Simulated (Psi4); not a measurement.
# A workflow on ClF (chlorine monofluoride)

Aim: a structure relaxation (PBE0-D4/def2-SVP), then the harmonic vibrations of ClF (chlorine monofluoride). 

The results are computed with Psi4 1.11.

**Measured values to compare with.**

NIST CCCBDB quotes, for the gas: dipole moment 0.88 D.

How close the calculation comes is told below.

### 1 The system as given

ClF has 2 atoms, charge 0, and is taken as a singlet. As SMILES, `FCl`. The shape is that of a PBE0-D4/def2-TZVP optimisation. The run starts from this shape.

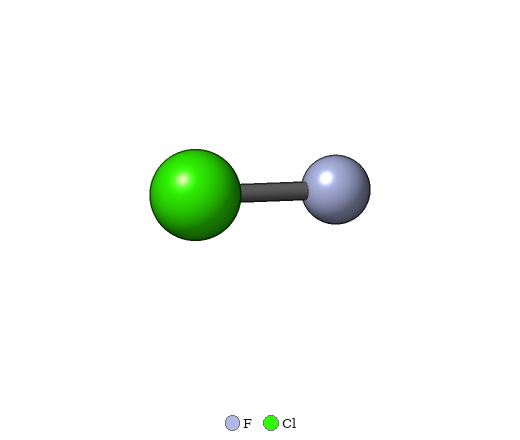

Viewed from a chosen angle; fluorine light blue, chlorine green.

### 2 A structure relaxation at PBE0-D4/def2-SVP (density fitting) (run 1)

File calc.inp:

```
memory 1600 MB

molecule geom {
  0 1
  F      0.000000     0.000000     0.031290
  Cl     0.000000     0.000000     1.650960
}

set {
  basis        def2-SVP
  geom_maxiter 60
}

e, wfn = optimize('pbe0-d4', return_wfn=True)
```

On the command line:

```sh
psi4 -i calc.inp -o calc.out -n 1
```

calc.out:

```text
[...]
  Running in c2v symmetry.
[...]
  Nuclear repulsion =   49.988030421326577
[...]
  Multiplicity = 1
[...]
  Nalpha       = 13
  Nbeta        = 13
[...]
    Number of basis functions: 32
[...]
   @DF-RKS iter   1:  -559.45960316237154   -1.09627e-01   1.19114e-02 DIIS/ADIIS
[...]
   @DF-RKS iter   8:  -559.47650178170431    3.41061e-13   1.29877e-09 DIIS
[...]
    Orbital Energies [Eh]
    ---------------------
    Doubly Occupied:
       1A1  -101.757889     2A1   -24.817050     3A1    -9.606384
       4A1    -7.353704     1B2    -7.334719     1B1    -7.334719
       5A1    -1.244273     6A1    -0.848957     7A1    -0.542334
       2B2    -0.493336     2B1    -0.493336     3B1    -0.339964
       3B2    -0.339964
[...]
  @DF-RKS Final Energy:  -559.47650178170431
   => Energetics <=
    Nuclear Repulsion Energy =             49.2780702130762407
    One-Electron Energy =                -871.9355488737354563
    Two-Electron Energy =                 292.2119059727402828
    DFT Exchange-Correlation Energy =     -29.0305506841549921
    Empirical Dispersion Energy =          -0.0003784096304448
    VV10 Nonlocal Energy =                  0.0000000000000000
    Total Energy =                       -559.4765017817043145
[...]
 Multipole Moments:
 ------------------------------------------------------------------------------------
     Multipole            Electronic (a.u.)      Nuclear  (a.u.)        Total (a.u.)
 ------------------------------------------------------------------------------------
 L = 1.  Multiply by 2.5417464519 to convert [e a0] to [Debye]
 Dipole X            :          0.0000000            0.0000000            0.0000000
 Dipole Y            :          0.0000000            0.0000000            0.0000000
 Dipole Z            :         -0.0237773            0.4748197            0.4510424
 Magnitude           :                                                    0.4510424
[...]
  -Total Gradient:
     Atom            X                  Y                   Z
    ------   -----------------  -----------------  -----------------
       1       -0.000000000000     0.000000000000     0.000322989278
       2        0.000000000000     0.000000000000    -0.000256760958
[...]
    Final optimized geometry and variables:
    Molecular point group: c2v
    Full point group: C_inf_v
    Geometry (in Angstrom), charge = 0, multiplicity = 1:
    F            0.000000000000     0.000000000000    -1.064608476283
    CL           0.000000000000     0.000000000000     0.578396472621
    Psi4 run time: 0:00:08.41
[...]
```

Standard output:

```text
Optimizer: Optimization complete!
```

It took 10 s on 1 thread of Intel Xeon Platinum 8259CL at 2.50GHz (Skylake/Cascade Lake), shared host; peak memory 0.26 GiB.

The path in brief:

```csv
step,energy from the first frame kept (eV),largest force (eV/Å)
0,0.0000,0.7458
1,-0.0077,0.2333
2,-0.0086,0.0166
```

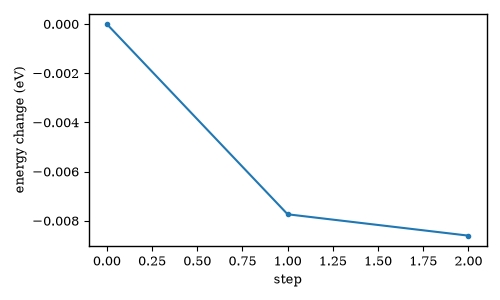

Energy along the run.

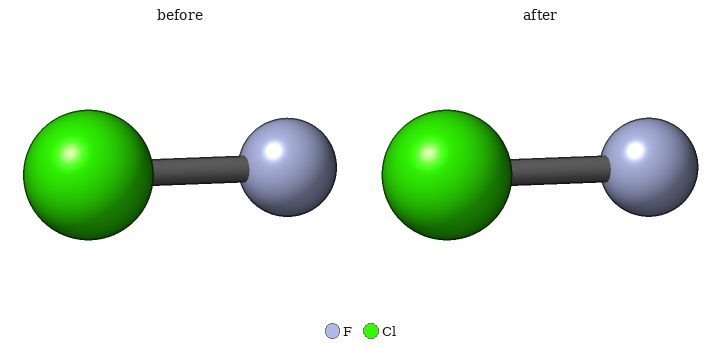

Before and after, at one scale.

After the run. Bond lengths: F1–Cl2 1.643 Å.

### 3 Vibrational wavenumbers at PBE0-D4/def2-SVP (density fitting) (run 2)

File clf.dat:

```
memory 1600 MB

molecule geom {
  F      0.00000000     0.00000000     0.03055687
  Cl     0.00000000     0.00000000     3.13538634
  units bohr
}

set {
  reference rks
  t 298.15
  rotational_symmetry_number 1
}

energy_value, wavefunction = freq("pbe0-d4/def2-SVP", return_wfn=True)
```

On the command line:

```sh
psi4 -i clf.dat -o clf.out -n 1
```

clf.out:

```text
[...]
  Running in c2v symmetry.
[...]
  Nuclear repulsion =   49.278068724334794
[...]
  Multiplicity = 1
[...]
  Nalpha       = 13
  Nbeta        = 13
[...]
    Number of basis functions: 32
[...]
   @DF-RKS iter   1:  -559.45943262012327   -1.39931e-01   1.20047e-02 ADIIS/DIIS
[...]
  Running in cs symmetry.
[...]
   @DF-RKS iter   9:  -559.47650178158017    1.13687e-13   4.25784e-09 DIIS
[...]
    Orbital Energies [Eh]
    ---------------------
    Doubly Occupied:
       1Ap  -101.757889     2Ap   -24.817050     3Ap    -9.606384
       4Ap    -7.353704     1App   -7.334719     5Ap    -7.334719
       6Ap    -1.244273     7Ap    -0.848957     8Ap    -0.542334
       9Ap    -0.493336     2App   -0.493336     3App   -0.339964
      10Ap    -0.339964
[...]
  @DF-RKS Final Energy:  -559.47650178158017
   => Energetics <=
    Nuclear Repulsion Energy =             49.2780635337060033
    One-Electron Energy =                -871.9355354417552917
    Two-Electron Energy =                 292.2118991108304158
    DFT Exchange-Correlation Energy =     -29.0305505747331161
    Empirical Dispersion Energy =          -0.0003784096283183
    VV10 Nonlocal Energy =                  0.0000000000000000
    Total Energy =                       -559.4765017815801684
[...]
 Multipole Moments:
 ------------------------------------------------------------------------------------
     Multipole            Electronic (a.u.)      Nuclear  (a.u.)        Total (a.u.)
 ------------------------------------------------------------------------------------
 L = 1.  Multiply by 2.5417464519 to convert [e a0] to [Debye]
 Dipole X            :          0.0000000            0.0000000            0.0000000
 Dipole Y            :         -0.0000109            0.0002179            0.0002070
 Dipole Z            :         -0.0237772            0.4748197            0.4510425
 Magnitude           :                                                    0.4510426
[...]
  -Total Gradient:
     Atom            X                  Y                   Z
    ------   -----------------  -----------------  -----------------
       1        0.000000000000     0.000000148190     0.000322864073
       2        0.000000000000    -0.000000117792    -0.000256635728
[...]
  ==> Harmonic Vibrational Analysis <==
[...]
  Freq [cm^-1]                 803.4782
[...]
  IR activ [km/mol]            15.1321
[...]
  Total E_0, Enthalpy at 0 [K]                                                         -559.47467132 [Eh]
[...]
  Total H, Enthalpy at  298.15 [K]                                                     -559.47128927 [Eh]
[...]
  Total G, Gibbs energy at  298.15 [K]                                                 -559.49600527 [Eh]
[...]
```

It took 14 s on 1 thread of Intel Xeon Platinum 8259CL at 2.50GHz (Skylake/Cascade Lake), shared host; peak memory 0.25 GiB.

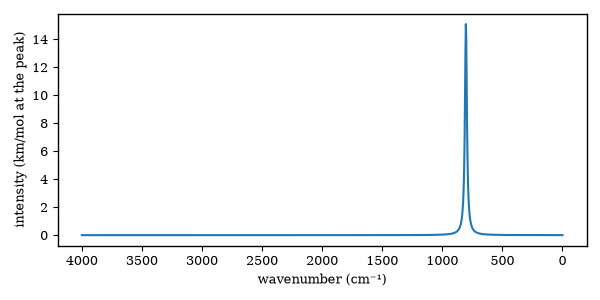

Harmonic infrared spectrum, unscaled, lines broadened by 10 cm⁻¹.

### 4 Results

| quantity | value |
| --- | --- |
| run 1, PBE0-D4/def2-SVP: total energy at the end | -559.47650 Eh |
| run 1, PBE0-D4/def2-SVP: dipole moment | 1.15 D |
| run 1, PBE0-D4/def2-SVP: HOMO energy | -9.25 eV |
| run 1, PBE0-D4/def2-SVP: LUMO energy | -2.78 eV |
| run 1, PBE0-D4/def2-SVP: HOMO–LUMO gap | 6.47 eV |
| run 1, PBE0-D4/def2-SVP: bond length | 1.643 Å |
| run 1, PBE0-D4/def2-SVP: dispersion energy | -0.99 kJ/mol |
| run 2, PBE0-D4/def2-SVP: harmonic wavenumber | 803 cm⁻¹ |
| run 2, PBE0-D4/def2-SVP: zero-point energy | 4.8 kJ/mol |
| run 2, PBE0-D4/def2-SVP: ideal-gas entropy at 298.15 K (symmetry number 1 as used) | 52.0 cal/(mol K) |

In words: The optimisation (run 1, PBE0-D4/def2-SVP) took 3 steps and changed the energy by -0.009 eV. The one mode (run 2, PBE0-D4/def2-SVP) is real, so the shape is a minimum at this level. Experiment gives 0.88 D for the dipole moment (NIST CCCBDB), so the computed value is 0.27 D (30 %) too high.
